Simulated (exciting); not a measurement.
# X-ray absorption near the O K edge of SiO₂, electron and core hole interacting

SiO₂ (space group Pbcn, No. 60), a = 4.097 Å, b = 5.046 Å and c = 4.495 Å. The absorbing O atom has three Si at 1.74 to 1.85 Å as nearest neighbours. The O K edge comes from the Bethe–Salpeter equation on LDA bands in exciting, an all-electron program, with 32 empty bands on 4 × 3 × 3 k-points and a Lorentzian half width of 0.45 eV. The curves differ in how much of the interaction between the excited electron and the core hole they keep.

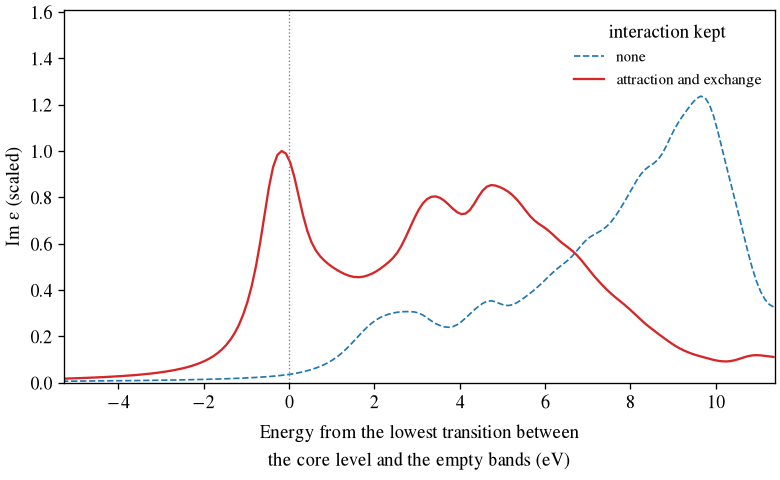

In the range drawn the curve without any interaction is highest at 9.7 eV, the one with the full interaction at −0.2 eV. Of the absorption drawn, the part below 3 eV rises from 10 to 42 %: the attraction between the electron and the hole moves weight down. The first bright line lies 0.4 eV below the plot's zero, too little on such a mesh to tell whether the core hole binds the electron. On 36 k-points such energies aren't converged. With 36 k-points the small features at higher energy aren't all real. Absolute edge energies aren't given, since Kohn–Sham levels miss them by far. SiO₂ normally takes another structure (P3₁21).

Values given without a source come from calculations.

Wall times in the study that this comes from, which may hold more runs than are used here (exciting, LDA, LAPW, SiO2, 12 atoms), on shared hosts:

| run | k-mesh | empty bands | hardware | runs | wall time |
| --- | --- | --- | --- | --- | --- |
| SCF | 4×3×4 | – | 2 MPI ranks of Arm Neoverse V1 | 2 | 9.4 to 10 min each |
| core-level BSE | 4×3×3 | 32 | 2 MPI ranks of Arm Neoverse V1 | 1 | 34 min |
| independent-particle core spectrum, from stored matrix elements | 4×3×3 | 32 | 2 threads of Arm Neoverse V1 | 1 | 1.5 s |

Each time is that of one step. Some steps read the files of earlier runs, which need not all be listed here.
